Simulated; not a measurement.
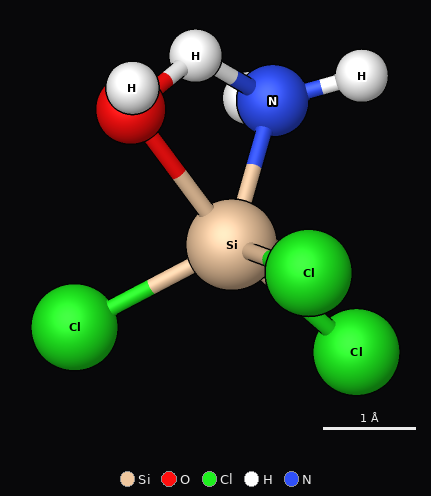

**Figure 1.** The starting structure (ball-and-stick view, seen at a tilt).

**Run report: SiNH₄Cl₃O, geometry relaxation**

SiNH₄Cl₃O, computed with RKS PBE0-D4/def2-SVP.

The input holds or restrains some coordinates. Figures and captions count atoms from 1; the log counts them from 0 in places.

## The input
```yaml
crystal:
  periodic: [false, false, false]
  atoms:
    - {symbol: Si, position_ang: [-0.386600, 0.450500, -0.531000]}
    - {symbol: O, position_ang: [-0.594400, -1.443800, 0.075300]}
    - {symbol: Cl, position_ang: [0.234600, -0.215900, -2.359000]}
    - {symbol: Cl, position_ang: [-2.338000, 0.737900, -0.095600]}
    - {symbol: Cl, position_ang: [0.193000, 2.479200, -0.772800]}
    - {symbol: H, position_ang: [0.292900, -1.022000, 0.809900]}
    - {symbol: N, position_ang: [0.763700, 0.176500, 0.907900]}
    - {symbol: H, position_ang: [-0.441300, -2.194700, -0.500000]}
    - {symbol: H, position_ang: [0.530400, 0.695000, 1.745900]}
    - {symbol: H, position_ang: [1.745800, 0.337400, 0.719500]}
basis:
  gaussian: {orbitals: def2-SVP}
hamiltonian: {xc: pbe0, dispersion: d4}
relax: {f_tol: 0.04, max_steps: 150, escape_saddle: false, constraints: [{distance: [0, 6]}, {distance: [1, 5]}, {distance: [0, 1]}, {distance: [5, 6]}]}
```

Launch command:
```bash
dft run in.yaml --threads 8 --pin off --events-out ev --progress --plain --max-ram 19148MiB
```

## Log
```
Functional definition: PBE0
  name "PBE0"
  cite "Adamo & Barone, J. Chem. Phys. 110, 6158 (1999) doi:10.1063/1.478522"
  cite "Perdew, Burke & Ernzerhof, Phys. Rev. Lett. 77, 3865 (1996) doi:10.1103/PhysRevLett.77.3865"
  parent pbe
  parameter a = 0.25
  parameter kappa = 0.804
  parameter beta = 0.06672455060314922
  exchange = (1 - a)*pbe_x(kappa = kappa, mu = beta*pi^2/3) + a*exact_x
  correlation = pbe_c(beta = beta)
1211 factors; integrals over basis functions are off by at most 3.0e-4 eV
mean field evaluation 1: about -49009.3045 eV, gradient 5.9e1 eV
mean field evaluation 2: about -49003.8816 eV, gradient 7.9e1 eV
mean field evaluation 4: about -49015.6689 eV, gradient 3.3e0 eV
mean field evaluation 8: about -49015.7005 eV, gradient 4.4e-2 eV
mean field -49015.70046538 eV, -1801.2937680675 hartree, gradient 2.5e-5 eV, S^2 0.000000; 0 other end points of the search recorded, 0 dependent functions left out
the calculation of the forces begins
reference -49015.70048808 eV, -1801.2937689019 hartree; 42, 42 occupied and 78, 78 virtual orbitals, 1211 factors
relax step   1: F+E_penalty+E_count = -49016.01197391 eV  Δ(F+E_penalty+E_count) = +0.000e0 eV  max|allowed force component| = 7.534e-1 eV/Å  Δτ_max = 0.0000 Å  (26 SCF iters, accepted)
  distance Si 0 - N 6 held at 1.862444 Å   reaction = +4.8997e-1 eV/Å
  distance O 1 - H 5 held at 1.226725 Å   reaction = +5.9167e-1 eV/Å
  distance Si 0 - O 1 held at 1.999788 Å   reaction = +4.2775e-1 eV/Å
  distance H 5 - N 6 held at 1.291379 Å   reaction = +4.5749e-1 eV/Å
these checks for a lower state are left out or cut short: starts, cluster_reference, orbital_swaps, neighbouring_geometries, increment
1211 factors; integrals over basis functions are off by at most 3.0e-4 eV
mean field evaluation 16: about -49015.7001 eV, gradient 4.6e0 eV
mean field -49015.75609448 eV, -1801.2958123994 hartree, gradient 6.1e-6 eV, S^2 0.000000; 0 other end points of the search recorded, 0 dependent functions left out
the calculation of the forces begins
reference -49015.75611720 eV, -1801.2958132344 hartree; 42, 42 occupied and 78, 78 virtual orbitals, 1211 factors
relax step   2: F+E_penalty+E_count = -49016.06527567 eV  Δ(F+E_penalty+E_count) = -5.330e-2 eV  max|allowed force component| = 1.008e-1 eV/Å  Δτ_max = 0.0477 Å  (29 SCF iters, accepted)
  distance Si 0 - N 6 held at 1.862444 Å   reaction = +9.2476e-2 eV/Å
  distance O 1 - H 5 held at 1.226725 Å   reaction = +5.1433e-1 eV/Å
  distance Si 0 - O 1 held at 1.999788 Å   reaction = +5.1518e-1 eV/Å
  distance H 5 - N 6 held at 1.291379 Å   reaction = +2.1696e-1 eV/Å
these checks for a lower state are left out or cut short: starts, cluster_reference, orbital_swaps, neighbouring_geometries, increment
1211 factors; integrals over basis functions are off by at most 3.0e-4 eV
mean field -49015.76338114 eV, -1801.2960801793 hartree, gradient 9.0e-5 eV, S^2 0.000000; 0 other end points of the search recorded, 0 dependent functions left out
the calculation of the forces begins
reference -49015.76340388 eV, -1801.2960810149 hartree; 42, 42 occupied and 78, 78 virtual orbitals, 1211 factors
relax step   3: F+E_penalty+E_count = -49016.07261332 eV  Δ(F+E_penalty+E_count) = -7.338e-3 eV  max|allowed force component| = 1.184e-1 eV/Å  Δτ_max = 0.0420 Å  (27 SCF iters, accepted)
  distance Si 0 - N 6 held at 1.862444 Å   reaction = +8.5809e-2 eV/Å
  distance O 1 - H 5 held at 1.226725 Å   reaction = +4.3015e-1 eV/Å
  distance Si 0 - O 1 held at 1.999788 Å   reaction = +5.7737e-1 eV/Å
  distance H 5 - N 6 held at 1.291379 Å   reaction = +9.3820e-2 eV/Å
these checks for a lower state are left out or cut short: starts, cluster_reference, orbital_swaps, neighbouring_geometries, increment
1211 factors; integrals over basis functions are off by at most 3.0e-4 eV
mean field evaluation 32: about -49015.7617 eV, gradient 9.2e-5 eV
mean field -49015.76170908 eV, -1801.2960187322 hartree, gradient 6.9e-6 eV, S^2 0.000000; 0 other end points of the search recorded, 0 dependent functions left out
the calculation of the forces begins
reference -49015.76173178 eV, -1801.2960195664 hartree; 42, 42 occupied and 78, 78 virtual orbitals, 1211 factors
relax step   4: F+E_penalty+E_count = -49016.07132501 eV  Δ(F+E_penalty+E_count) = +1.288e-3 eV  max|allowed force component| = 1.837e-1 eV/Å  Δτ_max = 0.0675 Å  (29 SCF iters, rejected (line search))
  distance Si 0 - N 6 held at 1.862444 Å   reaction = +1.5054e-1 eV/Å
  distance O 1 - H 5 held at 1.226725 Å   reaction = +4.3921e-1 eV/Å
  distance Si 0 - O 1 held at 1.999788 Å   reaction = +5.8605e-1 eV/Å
  distance H 5 - N 6 held at 1.291379 Å   reaction = +7.2462e-2 eV/Å
these checks for a lower state are left out or cut short: starts, cluster_reference, orbital_swaps, neighbouring_geometries, increment
1211 factors; integrals over basis functions are off by at most 3.0e-4 eV
mean field -49015.76702382 eV, -1801.2962140452 hartree, gradient 7.2e-6 eV, S^2 0.000000; 0 other end points of the search recorded, 0 dependent functions left out
the calculation of the forces begins
reference -49015.76704653 eV, -1801.2962148799 hartree; 42, 42 occupied and 78, 78 virtual orbitals, 1211 factors
relax step   5: F+E_penalty+E_count = -49016.07662108 eV  Δ(F+E_penalty+E_count) = -4.008e-3 eV  max|allowed force component| = 5.956e-2 eV/Å  Δτ_max = 0.0335 Å  (30 SCF iters, accepted)
  distance Si 0 - N 6 held at 1.862444 Å   reaction = +1.2966e-1 eV/Å
  distance O 1 - H 5 held at 1.226725 Å   reaction = +4.1175e-1 eV/Å
  distance Si 0 - O 1 held at 1.999788 Å   reaction = +5.9180e-1 eV/Å
  distance H 5 - N 6 held at 1.291379 Å   reaction = +6.4300e-2 eV/Å
these checks for a lower state are left out or cut short: starts, cluster_reference, orbital_swaps, neighbouring_geometries, increment
1211 factors; integrals over basis functions are off by at most 3.0e-4 eV
mean field -49015.76780652 eV, -1801.2962428088 hartree, gradient 7.1e-6 eV, S^2 0.000000; 0 other end points of the search recorded, 0 dependent functions left out
the calculation of the forces begins
reference -49015.76782919 eV, -1801.2962436422 hartree; 42, 42 occupied and 78, 78 virtual orbitals, 1211 factors
relax step   6: F+E_penalty+E_count = -49016.07751260 eV  Δ(F+E_penalty+E_count) = -8.915e-4 eV  max|allowed force component| = 6.468e-2 eV/Å  Δτ_max = 0.0249 Å  (30 SCF iters, accepted)
  distance Si 0 - N 6 held at 1.862444 Å   reaction = +1.4458e-1 eV/Å
  distance O 1 - H 5 held at 1.226725 Å   reaction = +4.5936e-1 eV/Å
  distance Si 0 - O 1 held at 1.999788 Å   reaction = +5.6581e-1 eV/Å
  distance H 5 - N 6 held at 1.291379 Å   reaction = +8.1843e-2 eV/Å
these checks for a lower state are left out or cut short: starts, cluster_reference, orbital_swaps, neighbouring_geometries, increment
1211 factors; integrals over basis functions are off by at most 3.0e-4 eV
mean field -49015.76828873 eV, -1801.2962605298 hartree, gradient 1.1e-5 eV, S^2 0.000000; 0 other end points of the search recorded, 0 dependent functions left out
the calculation of the forces begins
reference -49015.76831142 eV, -1801.2962613637 hartree; 42, 42 occupied and 78, 78 virtual orbitals, 1211 factors
relax step   7: F+E_penalty+E_count = -49016.07798586 eV  Δ(F+E_penalty+E_count) = -4.733e-4 eV  max|allowed force component| = 5.139e-2 eV/Å  Δτ_max = 0.0128 Å  (24 SCF iters, accepted)
  distance Si 0 - N 6 held at 1.862444 Å   reaction = +1.3855e-1 eV/Å
  distance O 1 - H 5 held at 1.226725 Å   reaction = +4.4202e-1 eV/Å
  distance Si 0 - O 1 held at 1.999788 Å   reaction = +5.7710e-1 eV/Å
  distance H 5 - N 6 held at 1.291379 Å   reaction = +6.3142e-2 eV/Å
these checks for a lower state are left out or cut short: starts, cluster_reference, orbital_swaps, neighbouring_geometries, increment
1211 factors; integrals over basis functions are off by at most 3.0e-4 eV
mean field -49015.76835982 eV, -1801.2962631421 hartree, gradient 1.6e-5 eV, S^2 0.000000; 0 other end points of the search recorded, 0 dependent functions left out
the calculation of the forces begins
reference -49015.76838251 eV, -1801.2962639761 hartree; 42, 42 occupied and 78, 78 virtual orbitals, 1211 factors
relax step   8: F+E_penalty+E_count = -49016.07804775 eV  Δ(F+E_penalty+E_count) = -6.190e-5 eV  max|allowed force component| = 3.505e-3 eV/Å  Δτ_max = 0.0041 Å  (23 SCF iters, accepted)
  distance Si 0 - N 6 held at 1.862444 Å   reaction = +1.3851e-1 eV/Å
  distance O 1 - H 5 held at 1.226725 Å   reaction = +4.4543e-1 eV/Å
  distance Si 0 - O 1 held at 1.999788 Å   reaction = +5.7844e-1 eV/Å
  distance H 5 - N 6 held at 1.291379 Å   reaction = +5.6622e-2 eV/Å
1211 factors; integrals over basis functions are off by at most 3.0e-4 eV
mean field evaluation 64: about -49003.7482 eV, gradient 7.9e1 eV
```

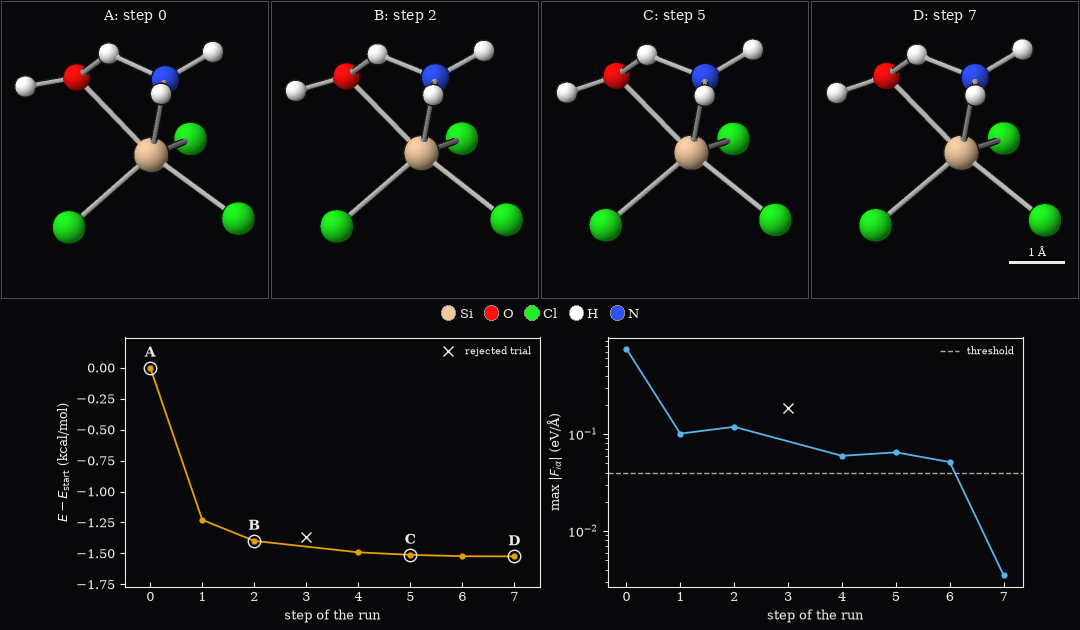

**Figure 2.** Frames of the restrained relaxation (ball-and-stick view, seen at a tilt) above the curves, on which the letters mark them (the first geometry is step 0 here and step 1 in the log).

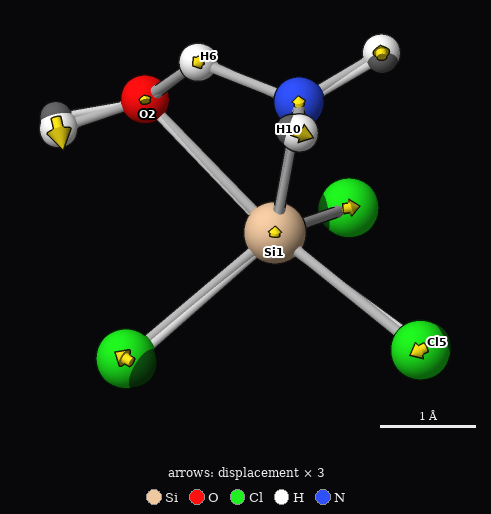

**Figure 3.** Start (faint) and end (solid) with the displacements as yellow arrows, magnified 3 times (ball-and-stick view, seen at a tilt). The two geometries are laid on each other by the best rigid fit. Over 7 geometry steps the energy falls by 1.52 kcal/mol. Largest force component: 0.75 eV/Å at the start, 0.0035 eV/Å at the end. The line search rejected the trial step at point 3 (counted from 0) and went back. The largest move after the best rigid fit is that of H8, 0.13 Å. Largest moves by element: H 0.13 Å, Cl 0.08 Å, Si 0.04 Å, N 0.04 Å, O 0.03 Å. Distances before and after: Si1–Cl3 2.042 → 2.084 Å, Si1–Cl4 2.020 → 2.057 Å, N7–H10 1.013 → 1.020 Å, O2–H8 0.958 → 0.965 Å. Among the angles that change: Si1–O2–H8 122.9° → 113.9°, H6–N7–H10 119.1° → 123.3°, H6–O2–H8 120.9° → 117.9°. (Atoms are counted from 1 in the order of the input.)

```
mean field -49015.76835982 eV, -1801.2962631421 hartree, gradient 1.6e-5 eV, S^2 0.000000; 1 other end points of the search recorded, 0 dependent functions left out
the calculation of the forces begins
reference -49015.76838251 eV, -1801.2962639761 hartree; 42, 42 occupied and 78, 78 virtual orbitals, 1211 factors
Total energy: -49016.07807045 eV, -1801.3076447979 hartree
Atom 0 at    -0.378412     0.434401    -0.494383 Å, force     0.020666    -0.571167     0.273616 eV/Å
Atom 1 at    -0.610275    -1.462497     0.094828 Å, force     0.403737     0.702611     0.078604 eV/Å
Atom 2 at     0.211741    -0.292113    -2.356529 Å, force    -0.000966     0.000492     0.001261 eV/Å
Atom 3 at    -2.358193     0.786378    -0.058741 Å, force     0.000272    -0.000026     0.000727 eV/Å
Atom 4 at     0.215527     2.441232    -0.825858 Å, force    -0.000042     0.000363     0.000327 eV/Å
Atom 5 at     0.316368    -1.037868     0.777379 Å, force    -0.316071    -0.100681    -0.240371 eV/Å
Atom 6 at     0.776608     0.157676     0.940208 Å, force    -0.108122    -0.029887    -0.113472 eV/Å
Atom 7 at    -0.406288    -2.112069    -0.589365 Å, force    -0.000243     0.000272    -0.000774 eV/Å
Atom 8 at     0.492543     0.664510     1.780430 Å, force     0.000375    -0.001480    -0.000558 eV/Å
Atom 9 at     1.740482     0.420450     0.732132 Å, force     0.000392    -0.000497     0.000640 eV/Å
Dipole moment:     0.563521    -0.427561     0.521927 e Å
```

## Trajectory as extended XYZ (Å, eV, eV/Å), 8 frames, from step=1 to step=8
```
10
Properties=species:S:1:pos:R:3:forces:R:3 step=1 energy=-49016.01197
Si   -0.3866    0.4505   -0.5310    0.7653  -0.5260   0.8208
O    -0.5944   -1.4438    0.0753    0.1991   0.5987   0.3911
Cl    0.2346   -0.2159   -2.3590    0.1495  -0.2162  -0.5743
Cl   -2.3380    0.7379   -0.0956   -0.7534   0.1957   0.1045
Cl    0.1930    2.4792   -0.7728   -0.0629   0.0560  -0.0837
H     0.2929   -1.0220    0.8099   -0.2528   0.1546  -0.4608
N     0.7637    0.1765    0.9079   -0.2284  -0.5625   0.0814
H    -0.4413   -2.1947   -0.5000    0.0485  -0.1333  -0.3138
H     0.5304    0.6950    1.7459   -0.1416   0.2968   0.2383
H     1.7458    0.3374    0.7195    0.2766   0.1362  -0.2034
10
Properties=species:S:1:pos:R:3:forces:R:3 step=2 energy=-49016.06528
Si   -0.3721    0.4395   -0.5055   -0.0269  -0.4527   0.2545
O    -0.5949   -1.4594    0.0807    0.3520   0.7414   0.2270
Cl    0.2327   -0.2486   -2.3704    0.0191  -0.0162  -0.0008
Cl   -2.3629    0.7786   -0.0939    0.0283  -0.0833   0.0155
Cl    0.1775    2.4734   -0.7932    0.0472  -0.0977  -0.0074
H     0.3088   -1.0295    0.7901   -0.2773  -0.0495  -0.2434
N     0.7751    0.1659    0.9359   -0.1319  -0.2445  -0.1083
H    -0.4436   -2.1823   -0.5393    0.0305   0.0972  -0.1008
H     0.5264    0.6983    1.7690   -0.0546   0.0550   0.0353
H     1.7531    0.3642    0.7267    0.0136   0.0502  -0.0715
10
Properties=species:S:1:pos:R:3:forces:R:3 step=3 energy=-49016.07261
Si   -0.3731    0.4402   -0.4979   -0.0774  -0.5845   0.2537
O    -0.6005   -1.4580    0.0890    0.3971   0.6557   0.0670
Cl    0.2356   -0.2602   -2.3627   -0.0104  -0.0117   0.0389
Cl   -2.3700    0.7551   -0.0806    0.1184   0.0489  -0.0293
Cl    0.2025    2.4608   -0.8026   -0.0441  -0.0636   0.0224
H     0.3128   -1.0336    0.7895   -0.2964  -0.0621  -0.2412
N     0.7747    0.1626    0.9423   -0.0675  -0.0805  -0.1229
H    -0.4492   -2.1511   -0.5669    0.0339   0.1090   0.0240
H     0.5200    0.7022    1.7718   -0.0034  -0.0237  -0.0167
H     1.7471    0.3822    0.7181   -0.0502   0.0124   0.0041
10
Properties=species:S:1:pos:R:3:forces:R:3 step=4 energy=-49016.07132 accepted=F
Si   -0.3760    0.4304   -0.5020   -0.0747  -0.4967   0.4414
O    -0.6066   -1.4649    0.0928    0.3984   0.7253   0.0606
Cl    0.2172   -0.2822   -2.3669   -0.0090  -0.0271   0.0325
Cl   -2.3532    0.7880   -0.0617   -0.0201  -0.0066  -0.0335
Cl    0.2290    2.4404   -0.8177   -0.0071  -0.0256  -0.0235
H     0.3158   -1.0401    0.7810   -0.3066  -0.0624  -0.2486
N     0.7641    0.1597    0.9455   -0.1149  -0.0339  -0.0692
H    -0.4113   -2.1302   -0.5771    0.0107  -0.0302  -0.0514
H     0.5082    0.6602    1.8013   -0.0604  -0.0230  -0.1553
H     1.7129    0.4388    0.7049    0.1837  -0.0197   0.0471
10
Properties=species:S:1:pos:R:3:forces:R:3 step=5 energy=-49016.07662
Si   -0.3780    0.4359   -0.4940   -0.0001  -0.5986   0.2852
O    -0.6027   -1.4628    0.0922    0.3587   0.6841   0.0611
Cl    0.2263   -0.2780   -2.3547   -0.0007  -0.0009  -0.0042
Cl   -2.3650    0.7749   -0.0757    0.0203  -0.0011  -0.0021
Cl    0.2071    2.4494   -0.8071   -0.0055  -0.0069  -0.0030
H     0.3141   -1.0376    0.7876   -0.2926  -0.0701  -0.2550
N     0.7736    0.1592    0.9433   -0.0876  -0.0390  -0.1160
H    -0.4275   -2.1311   -0.5829    0.0206   0.0596   0.0334
H     0.5132    0.6901    1.7768   -0.0039  -0.0220  -0.0190
H     1.7390    0.4003    0.7146   -0.0093  -0.0051   0.0196
10
Properties=species:S:1:pos:R:3:forces:R:3 step=6 energy=-49016.07751
Si   -0.3800    0.4352   -0.4924    0.0092  -0.5671   0.2687
O    -0.6113   -1.4619    0.0964    0.4391   0.6753   0.0576
Cl    0.2163   -0.2880   -2.3537    0.0030  -0.0001   0.0043
Cl   -2.3632    0.7832   -0.0705   -0.0016  -0.0008   0.0073
Cl    0.2123    2.4436   -0.8168   -0.0007   0.0063  -0.0051
H     0.3176   -1.0375    0.7760   -0.3604  -0.0871  -0.1924
N     0.7746    0.1588    0.9425   -0.0681  -0.0773  -0.1866
H    -0.4080   -2.1157   -0.5846   -0.0151   0.0230   0.0028
H     0.5031    0.6730    1.7814   -0.0091   0.0070   0.0252
H     1.7388    0.4095    0.7218    0.0036   0.0208   0.0182
10
Properties=species:S:1:pos:R:3:forces:R:3 step=7 energy=-49016.07799
Si   -0.3786    0.4344   -0.4943    0.0209  -0.5693   0.2776
O    -0.6108   -1.4621    0.0961    0.4068   0.6946   0.0635
Cl    0.2138   -0.2914   -2.3557   -0.0005  -0.0006   0.0007
Cl   -2.3595    0.7847   -0.0622   -0.0007   0.0009   0.0021
Cl    0.2135    2.4421   -0.8230    0.0007   0.0028  -0.0036
H     0.3167   -1.0377    0.7776   -0.3155  -0.0984  -0.2375
N     0.7777    0.1577    0.9393   -0.1599  -0.0296  -0.0691
H    -0.4088   -2.1122   -0.5886   -0.0015   0.0080   0.0096
H     0.4953    0.6664    1.7800    0.0072  -0.0207  -0.0292
H     1.7410    0.4182    0.7310    0.0426   0.0124  -0.0140
10
Properties=species:S:1:pos:R:3:forces:R:3 step=8 energy=-49016.07805
Si   -0.3784    0.4344   -0.4944    0.0207  -0.5712   0.2736
O    -0.6103   -1.4625    0.0948    0.4037   0.7026   0.0786
Cl    0.2117   -0.2921   -2.3565   -0.0010   0.0005   0.0013
Cl   -2.3582    0.7864   -0.0587    0.0003   0.0000   0.0007
Cl    0.2155    2.4412   -0.8259    0.0000   0.0004   0.0003
H     0.3164   -1.0379    0.7774   -0.3161  -0.1007  -0.2404
N     0.7766    0.1577    0.9402   -0.1081  -0.0299  -0.1135
H    -0.4063   -2.1121   -0.5894   -0.0002   0.0003  -0.0008
H     0.4925    0.6645    1.7804    0.0004  -0.0015  -0.0006
H     1.7405    0.4204    0.7321    0.0004  -0.0005   0.0006
```

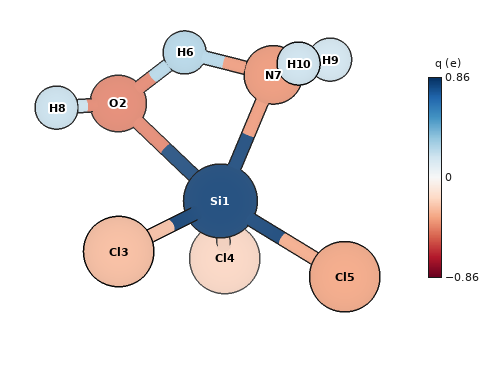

**Figure 4.** Mulliken charges, as the colour of each atom (ball-and-stick view, seen at a tilt; atoms are numbered from 1 in the order of the input). By element: Si +0.82, O −0.44, Cl −0.33 to −0.22, H +0.17 to +0.26 and N −0.38 e.

## Key numbers

```json
{"quantity": "outcome", "value": "converged under the restraints of the input"}
{"quantity": "total energy", "value": "−49016.0781 eV"}
{"quantity": "mean-field energy", "value": "−49015.7684 eV"}
{"quantity": "dispersion energy", "value": "−0.3097 eV"}
{"quantity": "SCF solution under orbital rotations", "value": "stable"}
{"quantity": "largest force (length of the vector) at the end, held atoms and coordinates included", "value": "0.814 eV/Å"}
{"quantity": "dipole moment", "value": "4.22 D"}
{"quantity": "hardware", "value": "8 threads of Arm Neoverse V2, 23 GiB of memory available, shared host"}
{"quantity": "wall time", "value": "10 s (CPU time 62 s)"}
{"quantity": "peak memory", "value": "0.33 GiB"}
```
